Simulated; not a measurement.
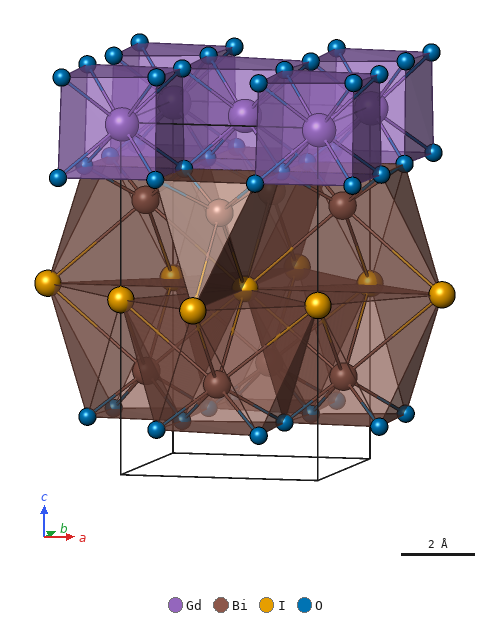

The input geometry (polyhedral view of the cell of the calculation, seen slightly off an axis; polyhedra are completed across the faces of the cell). An atom can appear more than once, as a periodic image.

GdBi$_{2}$IO$_{4}$: geometry relaxation (part 1 of 3)

System: GdBi$_{2}$IO$_{4}$ (P1, 16 atoms in the cell).
Method: DFT PBE+U, scalar-relativistic, plane waves, PAW, Ueff = 6 eV on Gd f, spin-polarised.

The structure derives from an entry of the Crystallography Open Database. It belongs to a series of runs on one base structure; here: the perfect supercell shaken and relaxed. Figures and captions count atoms from 1; the log counts them from 0 in places.

**Output**
```
Gd: projections on atomic orbitals take those of the free atom [Kr 4d10] 4f7 5s2 5p6 5d1 6s2, of charge +0.00 (hamiltonian.pseudopotentials.projection_atoms); the dataset's partial waves leave at most 2.5e-4 of an orbital's norm unspanned inside its sphere
Bi: projections on atomic orbitals take those of the free atom [Xe 4f14] 5d10 6s2 6p3, of charge +0.00 (hamiltonian.pseudopotentials.projection_atoms); the dataset's partial waves leave at most 4.7e-5 of an orbital's norm unspanned inside its sphere
I: projections on atomic orbitals take those of the free atom [Kr] 4d10 5s2 5p5, of charge +0.00 (hamiltonian.pseudopotentials.projection_atoms); the dataset's partial waves leave at most 9.4e-6 of an orbital's norm unspanned inside its sphere
O: projections on atomic orbitals take those of the free atom [He] 2s2 2p4, of charge +0.00 (hamiltonian.pseudopotentials.projection_atoms); the dataset's partial waves leave at most 1.9e-8 of an orbital's norm unspanned inside its sphere
Engine: dft, x86_64-unknown-linux-gnu
Pseudopotentials: kind: paw
Pseudopotential: Gd, paw, valence charge 18, recommended cutoff 420 eV (normal), Gd.paw
Pseudopotential: Bi, paw, valence charge 15, recommended cutoff 420 eV (normal), Bi.paw
Pseudopotential: I, paw, valence charge 17, recommended cutoff 420 eV (normal), I.paw
Pseudopotential: O, paw, valence charge 6, recommended cutoff 420 eV (normal), O.paw
Functional definition: PBE
  parameter kappa = 0.804
  parameter beta = 0.06672455060314922
  exchange = pbe_x(kappa = kappa, mu = beta*pi^2/3)
  correlation = pbe_c(beta = beta)
Crystal: 16 atoms, lattice volume = 308.580 Å³
Basis set: ecut = 420 eV, 6029 PW (Γ), exchange–correlation on 80×80×144 points (8 copies of the dense FFT grid, shifted against one another)
Bands: 116, of which v1, the nominal top of the filled ones, is band 89 counted from 1 (88 counted from 0)
Symmetry: 1 space group operations
Space group: P1 (ITA 1), of the structure as read, at distance tolerance 6.8e-5 Å
Magnetic group: BNS 1.1 (UNI 1), of the structure as read, at distance tolerance 6.8e-5 Å
k-points: 9 of 18 (time reversal used)
Non-local potential: Gd, projectors of the file, l = 0: 3, l = 1: 2, l = 2: 2, l = 3: 3
Non-local potential: Bi, projectors of the file, l = 0: 2, l = 1: 2, l = 2: 2, l = 3: 2
Non-local potential: I, projectors of the file, l = 0: 2, l = 1: 2, l = 2: 2, l = 3: 2
Non-local potential: O, projectors of the file, l = 0: 2, l = 1: 2, l = 2: 1
PAW form: soft (Blöchl's): semilocal exchange-correlation on the pseudo side does not see the compensation charge
PAW one-centre angular grid: Gd, 590 points (default); XC on 64 Gauss nodes
PAW one-centre angular grid: Bi, 590 points (default); XC on 64 Gauss nodes
PAW one-centre angular grid: I, 590 points (default); XC on 64 Gauss nodes
PAW one-centre angular grid: O, 110 points (default); XC on 64 Gauss nodes
Initial density: superposition of atomic densities (chi_scale 0.1, normalization cell, long waves kept (reshape's long-wave potential 0.07 eV rms))
Starting moments: Σ|m| = 15.18 μB on 2 of 16 sites
Initial wavefunctions: pseudopotential atomic-orbital guess
Functional: x = pbe(κ = 0.804, μ = 0.2195149727645171), c = pbe(β = 0.06672455060314922)
SCF iter   1: F=—  HF=-87833.842599 eV  |F-HF|=—  |Δ(HF+E_count)|=         —  Δρ=3.06e-1 (↑1.24e-1 ↓3.06e-1)  dr2=1.17e3  dr2_m=3.08e1  M=3.284 μB ∫|m|=3.942 μB  β_m=0.30  ethr=3.10e-3  ⟨swp⟩=5.9  Hψ=7354  notcnv=0  defer=6
preconditioner: auto → Kerker (q_TF=auto, 2.489 Å⁻¹)  [metal: Δε(μ)=0.003 eV  Ē_g=15.554 eV  σ=0.020 eV  W_gap=0.09  n_scr=66 (ndim 8)  ℏωp=26.2 eV  f_vac=0.001  D(μ)=52.16/eV (n_scr^D=844)]
spin=Collinear: Kerker preconditioning applied to the charge; magnetization (m = ρ↑ − ρ↓) channel mixes plain (no charge-response kernel on spin).
SCF iter   2: F=—  HF=-87925.150656 eV  |F-HF|=—  |Δ(HF+E_count)|=    9.13e1  Δρ=4.13e-1 (↑4.13e-1 ↓2.01e-1)  dr2=1.37e3  dr2_m=3.67e1  M=0.527 μB ∫|m|=1.194 μB  β_m=0.30  ethr=3.10e-3  ⟨swp⟩=7.9  Hψ=5769  notcnv=0  defer=299
SCF iter   3: F=—  HF=-87817.550237 eV  |F-HF|=—  |Δ(HF+E_count)|=    1.08e2  Δρ=1.89e-1 (↑1.45e-1 ↓1.89e-1)  dr2=1.03e1  dr2_m=7.79e1  M=14.000 μB ∫|m|=14.330 μB  β_m=1.00  ethr=3.10e-3  ⟨swp⟩=4.4  Hψ=5461  notcnv=0  defer=304
SCF iter   4: F=—  HF=-87802.078317 eV  |F-HF|=—  |Δ(HF+E_count)|=    1.55e1  Δρ=2.71e-2 (↑1.55e-2 ↓2.71e-2)  dr2=5.88e0  dr2_m=5.41e-1  M=14.000 μB ∫|m|=14.245 μB  β_m=1.00  ethr=3.10e-3  ⟨swp⟩=4.3  Hψ=5459  notcnv=0  defer=292
SCF iter   5: F=—  HF=-87815.369240 eV  |F-HF|=—  |Δ(HF+E_count)|=    1.33e1  Δρ=1.81e-2 (↑1.52e-2 ↓1.81e-2)  dr2=5.60e0  dr2_m=2.34e-2  M=14.000 μB ∫|m|=14.000 μB  β_m=0.30  ethr=3.10e-3  ⟨swp⟩=3.7  Hψ=4382  notcnv=0  defer=302
Mixer restart at iter 5: flushing history
spin-set hold released at iteration 5 (site moments contracting): the magnetisation degrees of freedom join the quasi-Newton model from the next iteration; the mixer history was flushed
SCF iter   6: F=—  HF=-87819.900005 eV  |F-HF|=—  |Δ(HF+E_count)|=    4.53e0  Δρ=5.70e-3 (↑5.70e-3 ↓3.90e-3)  dr2=1.33e0  dr2_m=1.62e-2  M=14.000 μB ∫|m|=14.138 μB  β_m=0.55  ethr=3.10e-3  ⟨swp⟩=3.9  Hψ=4981  notcnv=0  defer=279
SCF iter   7: F=—  HF=-87825.980460 eV  |F-HF|=—  |Δ(HF+E_count)|=    6.08e0  Δρ=1.13e-2 (↑8.12e-3 ↓1.13e-2)  dr2=1.38e0  dr2_m=1.01e-2  M=14.000 μB ∫|m|=14.169 μB  β_m=0.52  ethr=7.45e-4  ⟨swp⟩=3.3  Hψ=4083  notcnv=0  defer=259
SCF iter   8: F=—  HF=-87825.535079 eV  |F-HF|=—  |Δ(HF+E_count)|=   4.45e-1  Δρ=5.49e-3 (↑1.56e-3 ↓5.49e-3)  dr2=4.01e-1  dr2_m=2.31e-2  M=14.000 μB ∫|m|=14.198 μB  β_m=0.55  ethr=7.45e-4  ⟨swp⟩=4.8  Hψ=4069  notcnv=0  defer=240
SCF iter   9: F=—  HF=-87825.505118 eV  |F-HF|=—  |Δ(HF+E_count)|=   3.00e-2  Δρ=3.95e-3 (↑1.46e-3 ↓3.95e-3)  dr2=3.09e-1  dr2_m=1.31e-2  M=14.000 μB ∫|m|=14.193 μB  β_m=0.77  ethr=2.25e-4  ⟨swp⟩=4.7  Hψ=3756  notcnv=0  defer=245
SCF iter  10: F=—  HF=-87825.450954 eV  |F-HF|=—  |Δ(HF+E_count)|=   5.42e-2  Δρ=2.34e-3 (↑1.61e-3 ↓2.34e-3)  dr2=7.35e-2  dr2_m=4.57e-3  M=14.000 μB ∫|m|=14.174 μB  β_m=0.69  ethr=1.74e-4  ⟨swp⟩=6.4  Hψ=4040  notcnv=0  defer=262
preconditioner: auto → Resta (q_TF=auto, 2.489 Å⁻¹)  ε∞=3.5  [insulator: Δε(μ)=1.529 eV  Ē_g=16.621 eV  σ=0.020 eV  W_gap=1.00  n_scr=66 (ndim 8)  ℏωp=26.2 eV  f_vac=0.027  D(μ)=0.00/eV (n_scr^D=0)  ε∞_Penn≈3.5]
spin=Collinear: Resta preconditioning applied to the charge; magnetization (m = ρ↑ − ρ↓) channel mixes plain (no charge-response kernel on spin).
SCF iter  11: F=—  HF=-87825.440965 eV  |F-HF|=—  |Δ(HF+E_count)|=   9.99e-3  Δρ=1.53e-3 (↑7.37e-4 ↓1.53e-3)  dr2=7.27e-3  dr2_m=2.55e-3  M=14.000 μB ∫|m|=14.173 μB  β_m=0.84  ethr=4.13e-5  ⟨swp⟩=5.8  Hψ=3337  notcnv=0  defer=273
SCF iter  12: F=—  HF=-87825.442178 eV  |F-HF|=—  |Δ(HF+E_count)|=   1.21e-3  Δρ=6.80e-4 (↑4.31e-4 ↓6.80e-4)  dr2=3.19e-3  dr2_m=1.94e-4  M=14.000 μB ∫|m|=14.174 μB  β_m=0.78  ethr=4.09e-6  ⟨swp⟩=3.4  Hψ=3782  notcnv=0  defer=274
SCF iter  13: F=—  HF=-87825.441837 eV  |F-HF|=—  |Δ(HF+E_count)|=   3.41e-4  Δρ=4.53e-4 (↑2.57e-4 ↓4.53e-4)  dr2=1.35e-3  dr2_m=8.78e-5  M=14.000 μB ∫|m|=14.175 μB  β_m=0.67  ethr=1.79e-6  ⟨swp⟩=4.2  Hψ=2998  notcnv=0  defer=272
SCF iter  14: F=—  HF=-87825.441551 eV  |F-HF|=—  |Δ(HF+E_count)|=   2.86e-4  Δρ=6.11e-5 (↑5.55e-5 ↓6.11e-5)  dr2=3.88e-5  dr2_m=6.97e-7  M=14.000 μB ∫|m|=14.176 μB  β_m=0.74  ethr=7.56e-7  ⟨swp⟩=2.7  Hψ=3401  notcnv=0  defer=273
SCF iter  15: F=—  HF=-87825.441564 eV  |F-HF|=—  |Δ(HF+E_count)|=   1.29e-5  Δρ=4.92e-5 (↑4.92e-5 ↓4.75e-5)  dr2=2.51e-5  dr2_m=1.01e-7  M=14.000 μB ∫|m|=14.176 μB  β_m=0.63  ethr=1.26e-8  ⟨swp⟩=17.3  Hψ=13929  notcnv=0
SCF iter  16: F=-87825.441561 eV  HF=-87825.441561 eV  |F-HF|=1.83e-7  |Δ(HF+E_count)|=   2.39e-6  Δρ=1.35e-5 (↑1.29e-5 ↓1.35e-5)  dr2=1.67e-6  dr2_m=4.63e-8  M=14.000 μB ∫|m|=14.176 μB  ethr=1.26e-8  ⟨swp⟩=6.6  Hψ=6692  notcnv=0
SCF 1 converged in 16 iterations: F = -87825.441561 eV  dr2 = 1.67e-6
  greatest PAW one-centre occupation: 0.999 electrons in one spin orbital (limit 2), on the I atom at site 6 (counted from 0), in its partial waves of l = 2
relax step   1: F+E_penalty+E_count = -87825.44156141 eV  Δ(F+E_penalty+E_count) = +0.000e0 eV  max|allowed force component| = 1.493e0 eV/Å  Δτ_max = 0.0000 Å  (16 SCF iters, dr2 threshold 2.25e-5 eV, accepted)
Initial density: handed on by an earlier stage of this run
Starting moments: Σ|m| = 15.18 μB on 2 of 16 sites; this step starts from the density that it was given
Initial wavefunctions: those handed on with the density
iter 1 solved again at ethr=3.29e-4 eV; its pass at ethr=3.10e-3 eV (dr2=5.86e-1 eV) is discarded
SCF iter   1: F=—  HF=-87822.560709 eV  |F-HF|=—  |Δ(HF+E_count)|=         —  Δρ=5.55e-2 (↑4.82e-2 ↓5.55e-2)  dr2=5.91e-1  dr2_m=7.38e0  M=14.000 μB ∫|m|=14.193 μB  β_m=0.30  ethr=3.29e-4  ⟨swp⟩=1.4  Hψ=8911  notcnv=0  defer=247
preconditioner: auto → Resta (q_TF=auto, 2.489 Å⁻¹)  ε∞=3.5  [insulator: Δε(μ)=1.442 eV  Ē_g=16.580 eV  σ=0.020 eV  W_gap=1.00  n_scr=66 (ndim 8)  ℏωp=26.2 eV  f_vac=0.029  D(μ)=0.00/eV (n_scr^D=0)  ε∞_Penn≈3.5]
spin=Collinear: Resta preconditioning applied to the charge; magnetization (m = ρ↑ − ρ↓) channel mixes plain (no charge-response kernel on spin).
SCF iter   2: F=—  HF=-87823.976412 eV  |F-HF|=—  |Δ(HF+E_count)|=    1.42e0  Δρ=4.02e-2 (↑3.46e-2 ↓4.02e-2)  dr2=1.88e-1  dr2_m=3.88e0  M=14.000 μB ∫|m|=14.187 μB  β_m=0.65  ethr=3.29e-4  ⟨swp⟩=3.9  Hψ=3659  notcnv=0  defer=247
SCF iter   3: F=—  HF=-87825.591271 eV  |F-HF|=—  |Δ(HF+E_count)|=    1.61e0  Δρ=6.13e-3 (↑6.13e-3 ↓5.79e-3)  dr2=3.49e-1  dr2_m=1.03e-2  M=14.000 μB ∫|m|=14.181 μB  β_m=0.54  ethr=1.05e-4  ⟨swp⟩=5.2  Hψ=5437  notcnv=0  defer=250
SCF iter   4: F=—  HF=-87825.521860 eV  |F-HF|=—  |Δ(HF+E_count)|=   6.94e-2  Δρ=6.95e-4 (↑5.42e-4 ↓6.95e-4)  dr2=3.50e-3  dr2_m=3.94e-4  M=14.000 μB ∫|m|=14.181 μB  β_m=0.66  ethr=1.05e-4  ⟨swp⟩=3.3  Hψ=3942  notcnv=0  defer=246
SCF iter   5: F=—  HF=-87825.521631 eV  |F-HF|=—  |Δ(HF+E_count)|=   2.29e-4  Δρ=4.14e-4 (↑4.14e-4 ↓4.12e-4)  dr2=1.90e-3  dr2_m=4.29e-5  M=14.000 μB ∫|m|=14.181 μB  β_m=0.61  ethr=1.96e-6  ⟨swp⟩=3.8  Hψ=3784  notcnv=0  defer=249
SCF iter   6: F=—  HF=-87825.521393 eV  |F-HF|=—  |Δ(HF+E_count)|=   2.39e-4  Δρ=1.53e-4 (↑1.53e-4 ↓1.53e-4)  dr2=2.59e-4  dr2_m=8.74e-6  M=14.000 μB ∫|m|=14.181 μB  β_m=0.64  ethr=1.07e-6  ⟨swp⟩=2.2  Hψ=2992  notcnv=0  defer=249
SCF iter   7: F=-87825.521452 eV  HF=-87825.521441 eV  |F-HF|=1.06e-5  |Δ(HF+E_count)|=   4.82e-5  Δρ=5.44e-5 (↑5.44e-5 ↓5.07e-5)  dr2=3.44e-5  dr2_m=1.37e-6  M=14.000 μB ∫|m|=14.181 μB  ethr=5.62e-8  ⟨swp⟩=13.1  Hψ=11121  notcnv=0
SCF 2 converged in 7 iterations: F = -87825.521452 eV  dr2 = 3.44e-5
[... from here on the iterations of each SCF are left out, up to the last one ...]
relax step   2: F+E_penalty+E_count = -87825.52145175 eV  Δ(F+E_penalty+E_count) = -7.989e-2 eV  max|allowed force component| = 1.728e0 eV/Å  Δτ_max = 0.1967 Å  (7 SCF iters, dr2 threshold 1.00e-4 eV, accepted)
preconditioner: auto → Resta (q_TF=auto, 2.489 Å⁻¹)  ε∞=3.5  [insulator: Δε(μ)=1.582 eV  Ē_g=16.557 eV  σ=0.020 eV  W_gap=1.00  n_scr=66 (ndim 8)  ℏωp=26.2 eV  f_vac=0.030  D(μ)=0.00/eV (n_scr^D=0)  ε∞_Penn≈3.5]
spin=Collinear: Resta preconditioning applied to the charge; magnetization (m = ρ↑ − ρ↓) channel mixes plain (no charge-response kernel on spin).
SCF 3 converged in 6 iterations: F = -87825.791574 eV  dr2 = 9.73e-5
relax step   3: F+E_penalty+E_count = -87825.79157410 eV  Δ(F+E_penalty+E_count) = -2.701e-1 eV  max|allowed force component| = 3.923e-1 eV/Å  Δτ_max = 0.1458 Å  (6 SCF iters, dr2 threshold 1.00e-4 eV, accepted)
preconditioner: auto → Resta (q_TF=auto, 2.489 Å⁻¹)  ε∞=3.5  [insulator: Δε(μ)=1.574 eV  Ē_g=16.564 eV  σ=0.020 eV  W_gap=1.00  n_scr=66 (ndim 8)  ℏωp=26.2 eV  f_vac=0.028  D(μ)=0.00/eV (n_scr^D=0)  ε∞_Penn≈3.5]
spin=Collinear: Resta preconditioning applied to the charge; magnetization (m = ρ↑ − ρ↓) channel mixes plain (no charge-response kernel on spin).
SCF 4 converged in 6 iterations: F = -87825.869507 eV  dr2 = 7.70e-6
relax step   4: F+E_penalty+E_count = -87825.86950733 eV  Δ(F+E_penalty+E_count) = -7.793e-2 eV  max|allowed force component| = 1.627e-1 eV/Å  Δτ_max = 0.1235 Å  (6 SCF iters, dr2 threshold 9.62e-6 eV, accepted)
preconditioner: auto → Resta (q_TF=auto, 2.489 Å⁻¹)  ε∞=3.5  [insulator: Δε(μ)=1.584 eV  Ē_g=16.559 eV  σ=0.020 eV  W_gap=1.00  n_scr=66 (ndim 8)  ℏωp=26.2 eV  f_vac=0.028  D(μ)=0.00/eV (n_scr^D=0)  ε∞_Penn≈3.5]
spin=Collinear: Resta preconditioning applied to the charge; magnetization (m = ρ↑ − ρ↓) channel mixes plain (no charge-response kernel on spin).
SCF 5 converged in 7 iterations: F = -87825.875001 eV  dr2 = 1.83e-7
  greatest PAW one-centre occupation: 0.999 electrons in one spin orbital (limit 2), on the I atom at site 7 (counted from 0), in its partial waves of l = 2
relax step   5: F+E_penalty+E_count = -87825.87500124 eV  Δ(F+E_penalty+E_count) = -5.494e-3 eV  max|allowed force component| = 2.551e-2 eV/Å  Δτ_max = 0.0431 Å  (7 SCF iters, dr2 threshold 1.65e-6 eV, accepted)
iter 1 solved again at ethr=1.03e-10 eV; its pass at ethr=3.10e-3 eV (dr2=1.83e-7 eV) is discarded
SCF iter   1: F=—  HF=-87825.875001 eV  |F-HF|=—  |Δ(HF+E_count)|=         —  Δρ=4.34e-6 (↑3.66e-6 ↓4.34e-6)  dr2=1.84e-7  dr2_m=7.37e-9  M=14.000 μB ∫|m|=14.179 μB  β_m=0.30  ethr=1.03e-10  ⟨swp⟩=1.0  Hψ=4968  notcnv=0
preconditioner: auto → Resta (q_TF=auto, 2.489 Å⁻¹)  ε∞=3.5  [insulator: Δε(μ)=1.587 eV  Ē_g=16.560 eV  σ=0.020 eV  W_gap=1.00  n_scr=66 (ndim 8)  ℏωp=26.2 eV  f_vac=0.028  D(μ)=0.00/eV (n_scr^D=0)  ε∞_Penn≈3.5]
spin=Collinear: Resta preconditioning applied to the charge; magnetization (m = ρ↑ − ρ↓) channel mixes plain (no charge-response kernel on spin).
SCF iter   2: F=-87825.875001 eV  HF=-87825.875001 eV  |F-HF|=5.85e-8  |Δ(HF+E_count)|=   2.64e-8  Δρ=2.89e-6 (↑2.46e-6 ↓2.89e-6)  dr2=8.32e-8  dr2_m=4.47e-9  M=14.000 μB ∫|m|=14.179 μB  ethr=5.62e-11  ⟨swp⟩=2.8  Hψ=5314  notcnv=0
SCF 6 converged in 2 iterations: F = -87825.875001 eV  dr2 = 8.32e-8
relax step   6: F+E_penalty+E_count = -87825.87500128 eV  Δ(F+E_penalty+E_count) = -4.718e-8 eV  max|allowed force component| = 2.551e-2 eV/Å  Δτ_max = 0.0000 Å  (2 SCF iters, accepted)
```

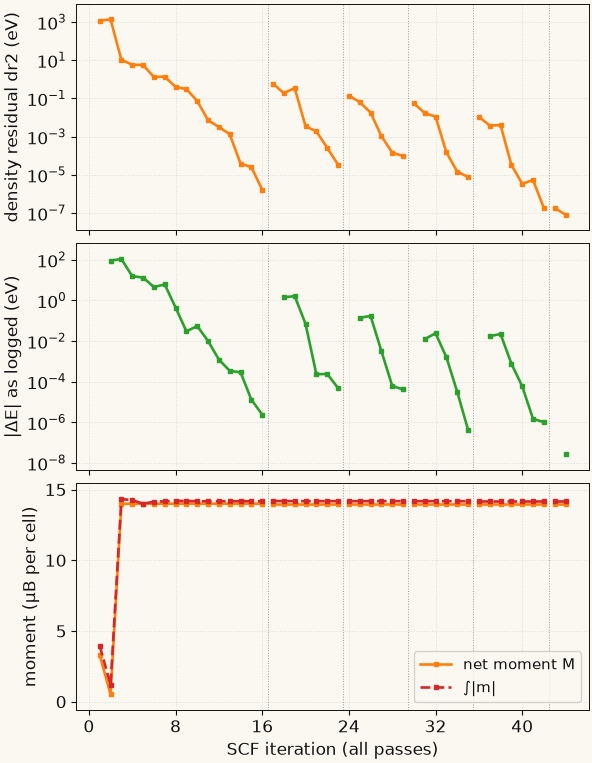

Convergence of the self-consistent field: density residual dr2, size of the energy change and magnetic moment against the SCF iteration. The dotted lines part the SCF passes of the relaxation: geometry steps, rejected trials and re-solves on a re-selected basis. The 6 passes take 2 to 16 iterations each, 44 in all. The net moment goes from 3.3 to 14.0 μB per cell, with excursions between 0.5 and 14.0 on the way.

The PBE+U relaxation behind this (16 atoms in its input) took 58 s on 8 threads of Intel Xeon Platinum 8488C (Sapphire Rapids), with a peak memory of 2 GiB. The command was `dft run input.yaml --threads 8 --pin off --max-ram 14336MiB --backend cpu --events-out ev --progress --plain --runs-dir out`. The host was shared with other jobs. The program was a development build.
